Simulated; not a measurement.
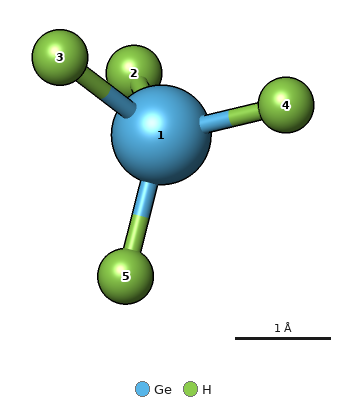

*The structure as given in the input (ball-and-stick view, seen at a tilt; atoms are numbered from 1 in the order of the input). Sticks mark near contacts.*

Bond lengths as drawn: Ge–H 1.52 to 1.66 Å.

## Geometry relaxation of GeH₄

- system: GeH₄
- method: RKS PBE0-D4/def2-TZVP

Figures and captions count atoms from 1; the log counts them from 0 in places.

## The program's output
```
Functional definition: PBE0
  name "PBE0"
  cite "Adamo & Barone, J. Chem. Phys. 110, 6158 (1999) doi:10.1063/1.478522"
  cite "Perdew, Burke & Ernzerhof, Phys. Rev. Lett. 77, 3865 (1996) doi:10.1103/PhysRevLett.77.3865"
  parent pbe
  parameter a = 0.25
  parameter kappa = 0.804
  parameter beta = 0.06672455060314922
  exchange = (1 - a)*pbe_x(kappa = kappa, mu = beta*pi^2/3) + a*exact_x
  correlation = pbe_c(beta = beta)
577 factors; their error is unknown
mean field evaluation 1: about -56574.9460 eV, gradient 1.6e1 eV
mean field evaluation 2: about -56575.0787 eV, gradient 1.5e1 eV
mean field evaluation 4: about -56575.2090 eV, gradient 2.9e-1 eV
mean field evaluation 8: about -56575.4816 eV, gradient 2.5e-3 eV
mean field -56575.48159176 eV, -2079.1106002585 hartree, gradient 3.0e-5 eV, S^2 0.000000; 0 other end points of the search recorded, 0 dependent functions left out
the calculation of the forces begins
reference -56575.48161615 eV, -2079.1106011546 hartree; 18, 18 occupied and 54, 54 virtual orbitals, 577 factors
relax step   1: F+E_penalty+E_count = -56575.51694100 eV  Δ(F+E_penalty+E_count) = +0.000e0 eV  max|allowed force component| = 2.069e0 eV/Å  Δτ_max = 0.0000 Å  (20 SCF iters, accepted)
these checks for a lower state are left out or cut short: starts, cluster_reference, orbital_swaps, neighbouring_geometries, increment
577 factors; their error is unknown
mean field evaluation 16: about -56575.6676 eV, gradient 2.1e-4 eV
mean field -56575.66756568 eV, -2079.1174346738 hartree, gradient 4.7e-6 eV, S^2 0.000000; 0 other end points of the search recorded, 0 dependent functions left out
the calculation of the forces begins
reference -56575.66759023 eV, -2079.1174355760 hartree; 18, 18 occupied and 54, 54 virtual orbitals, 577 factors
relax step   2: F+E_penalty+E_count = -56575.70281950 eV  Δ(F+E_penalty+E_count) = -1.859e-1 eV  max|allowed force component| = 4.478e-1 eV/Å  Δτ_max = 0.1575 Å  (24 SCF iters, accepted)
these checks for a lower state are left out or cut short: starts, cluster_reference, orbital_swaps, neighbouring_geometries, increment
577 factors; their error is unknown
mean field -56575.69338963 eV, -2079.1183836864 hartree, gradient 4.3e-5 eV, S^2 0.000000; 0 other end points of the search recorded, 0 dependent functions left out
the calculation of the forces begins
reference -56575.69341427 eV, -2079.1183845920 hartree; 18, 18 occupied and 54, 54 virtual orbitals, 577 factors
relax step   3: F+E_penalty+E_count = -56575.72864431 eV  Δ(F+E_penalty+E_count) = -2.582e-2 eV  max|allowed force component| = 3.136e-2 eV/Å  Δτ_max = 0.0575 Å  (22 SCF iters, accepted)
these checks for a lower state are left out or cut short: starts, cluster_reference, orbital_swaps, neighbouring_geometries, increment
577 factors; their error is unknown
mean field -56575.69353222 eV, -2079.1183889267 hartree, gradient 5.1e-5 eV, S^2 0.000000; 0 other end points of the search recorded, 0 dependent functions left out
the calculation of the forces begins
reference -56575.69355685 eV, -2079.1183898320 hartree; 18, 18 occupied and 54, 54 virtual orbitals, 577 factors
relax step   4: F+E_penalty+E_count = -56575.72878750 eV  Δ(F+E_penalty+E_count) = -1.432e-4 eV  max|allowed force component| = 3.522e-3 eV/Å  Δτ_max = 0.0027 Å  (16 SCF iters, accepted)
577 factors; their error is unknown
mean field evaluation 32: about -56575.3085 eV, gradient 1.4e1 eV
```

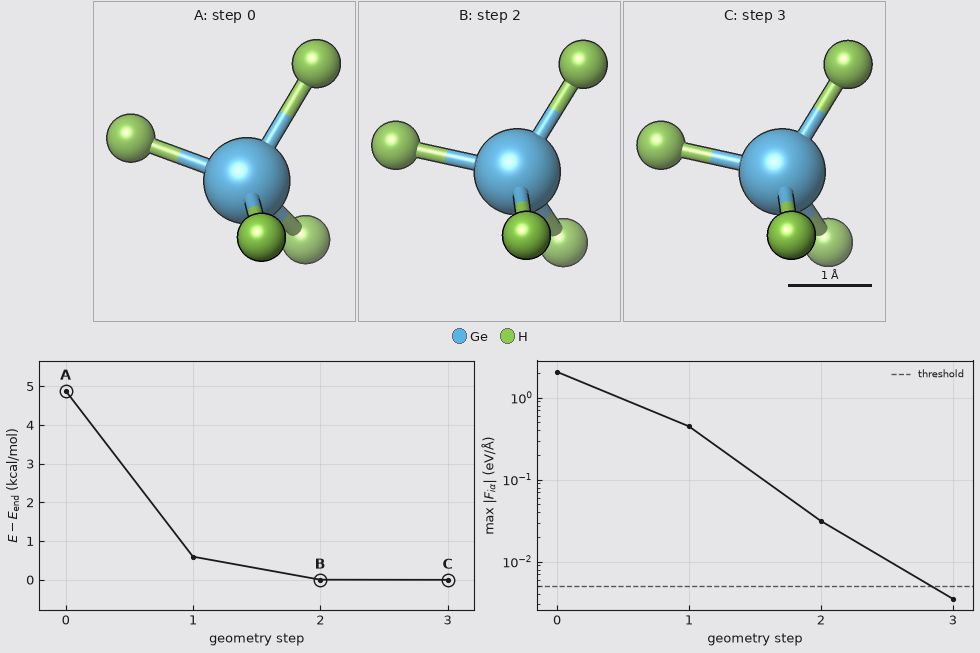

*Frames of the relaxation (ball-and-stick view, seen at a tilt) above the curves, on which the letters mark them (the first geometry is step 0 here and step 1 in the log).*

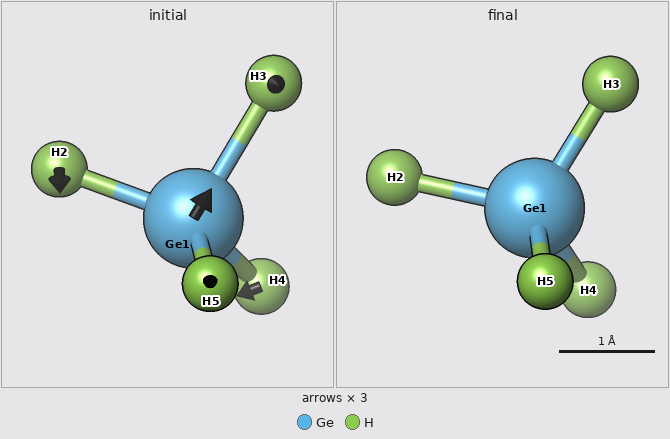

*Before (left) and after (right) the relaxation, at one scale (ball-and-stick view, seen at a tilt). The black arrows give the displacements, magnified 3 times.*

The atom that moves furthest after the best rigid fit is Ge1 (0.13 Å). Largest moves by element: Ge 0.13 Å, H 0.09 Å. Among the contacts that change: Ge1–H3 1.656 → 1.535 Å, Ge1–H2 1.520 → 1.535 Å. Among the angles that change: H2–Ge1–H4 118.8° → 109.5°, H2–Ge1–H3 100.7° → 109.5°, H2–Ge1–H5 113.4° → 109.5°. After 3 geometry steps the energy has fallen by 4.89 kcal/mol. The largest force component goes from 2.1 to 0.0035 eV/Å. (Atoms are counted from 1 in the order of the input.)

```
mean field -56575.69353222 eV, -2079.1183889267 hartree, gradient 5.1e-5 eV, S^2 0.000000; 1 other end points of the search recorded, 0 dependent functions left out
the calculation of the forces begins
reference -56575.69355685 eV, -2079.1183898320 hartree; 18, 18 occupied and 54, 54 virtual orbitals, 577 factors
Total energy: -56575.72881213 eV, -2079.1196854396 hartree
Atom 0 at    -0.028835     0.028803     0.461155 Å, force    -0.000001     0.000048     0.000054 eV/Å
Atom 1 at    -1.335030    -0.220885     1.226961 Å, force     0.003366     0.000564    -0.002266 eV/Å
Atom 2 at     0.044263    -0.914475    -0.747079 Å, force    -0.000215     0.002251     0.003522 eV/Å
Atom 3 at     1.165615    -0.233603     1.388183 Å, force    -0.003041     0.000594    -0.002679 eV/Å
Atom 4 at     0.009810     1.484345    -0.023410 Å, force    -0.000108    -0.003457     0.001369 eV/Å
Dipole moment:     0.000001    -0.000031    -0.000007 e Å
```

## Trajectory as extended XYZ (Å, eV, eV/Å), 4 frames, from step=1 to step=4
```
5
Properties=species:S:1:pos:R:3:forces:R:3 step=1 energy=-56575.51694
Ge   -0.0350    0.1068    0.5601    0.1284  -1.3793  -2.0686
H    -1.3861   -0.2553    1.1555   -0.0523   0.1739   0.4573
H     0.0414   -0.9622   -0.7020   -0.0576   1.0609   0.9556
H     1.2250   -0.2688    1.3235   -0.0056   0.1744   0.4611
H     0.0105    1.5236   -0.0313   -0.0129  -0.0299   0.1945
5
Properties=species:S:1:pos:R:3:forces:R:3 step=2 energy=-56575.70282
Ge   -0.0279   -0.0001    0.4447   -0.0269   0.2019   0.4478
H    -1.3305   -0.2040    1.2689    0.2183  -0.0678  -0.3049
H     0.0477   -0.8940   -0.8033   -0.0113  -0.0914   0.1826
H     1.1561   -0.2164    1.4295   -0.1798  -0.0662  -0.3329
H     0.0104    1.4587   -0.0340   -0.0004   0.0235   0.0074
5
Properties=species:S:1:pos:R:3:forces:R:3 step=3 energy=-56575.72864
Ge   -0.0288    0.0282    0.4609   -0.0003   0.0026   0.0046
H    -1.3361   -0.2207    1.2288    0.0284   0.0031  -0.0213
H     0.0444   -0.9148   -0.7498   -0.0019   0.0176   0.0314
H     1.1664   -0.2335    1.3901   -0.0253   0.0033  -0.0247
H     0.0099    1.4851   -0.0243   -0.0008  -0.0265   0.0101
5
Properties=species:S:1:pos:R:3:forces:R:3 step=4 energy=-56575.72879
Ge   -0.0288    0.0288    0.4612    0.0000   0.0000   0.0001
H    -1.3350   -0.2209    1.2270    0.0034   0.0006  -0.0023
H     0.0443   -0.9145   -0.7471   -0.0002   0.0023   0.0035
H     1.1656   -0.2336    1.3882   -0.0030   0.0006  -0.0027
H     0.0098    1.4843   -0.0234   -0.0001  -0.0035   0.0014
```

This output came from the following input.

## Input
```yaml
crystal:
  periodic: [false, false, false]
  atoms:
    - {symbol: Ge, position_ang: [-0.034959, 0.106834, 0.560144]}
    - {symbol: H, position_ang: [-1.386127, -0.255301, 1.155519]}
    - {symbol: H, position_ang: [0.041394, -0.962178, -0.702049]}
    - {symbol: H, position_ang: [1.225013, -0.268780, 1.323538]}
    - {symbol: H, position_ang: [0.010502, 1.523610, -0.031343]}
basis:
  gaussian: {orbitals: def2-TZVP}
hamiltonian: {xc: pbe0, dispersion: d4}
relax: {f_tol: 0.005, max_steps: 200}
```

Command:
```bash
dft run in.yaml --threads 4 --pin off --events-out ev --progress --plain --max-ram 9574MiB
```

## Results in brief

```json
{"quantity": "outcome", "value": "converged"}
{"quantity": "total energy", "value": "−56575.7288 eV"}
{"quantity": "mean-field energy", "value": "−56575.6936 eV"}
{"quantity": "dispersion energy", "value": "−0.0353 eV"}
{"quantity": "SCF solution under orbital rotations", "value": "stable"}
{"quantity": "largest force (length of the vector) at the end", "value": "0.004 eV/Å"}
{"quantity": "dipole moment", "value": "0.00 D"}
{"quantity": "hardware", "value": "4 threads of Arm Neoverse V1, 23 GiB of memory available, shared host"}
{"quantity": "wall time", "value": "1.9 s (CPU time 6.1 s)"}
{"quantity": "peak memory", "value": "0.39 GiB"}
```
